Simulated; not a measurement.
# CdGeAs₂: crystal structure

CdGeAs₂ in the tetragonal space group I4̄2d, with a = 5.942 Å and c = 11.312 Å. This is the relaxed structure, by PBEsol.

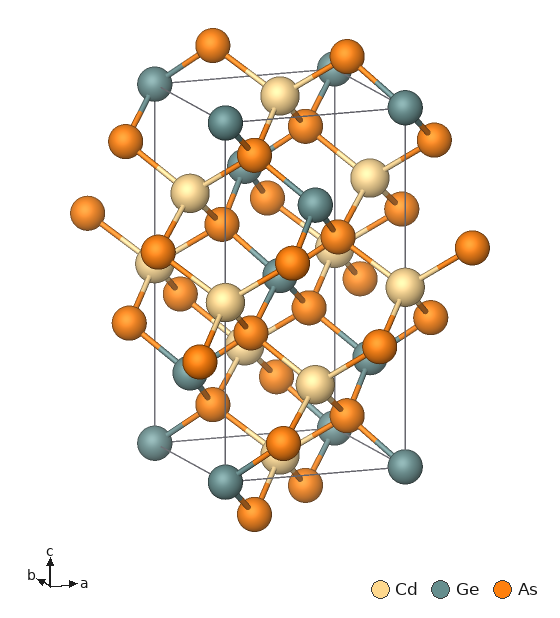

The frame is the conventional cell. Atoms beyond the cell are drawn where they complete the neighbours of those inside.

## Questions

1. How many As atoms surround each Cd, and how are they arranged?
2. And seen from Ge: to which atoms is it bound?
3. And seen from As: to which atoms is it bound?

## Answers

1. Four As, at the corners of a tetrahedron, 2.62 Å away.
2. To four As.
3. To two Cd and two Ge.

Run time: 4.7 s on 1 × NVIDIA GB200 (shared by up to 2 runs) with 16 threads of Arm Neoverse V2, shared host (cell relaxation, PBEsol, CdGeAs2, 8 atoms, k-mesh 8×8×8, cutoff 420 eV).
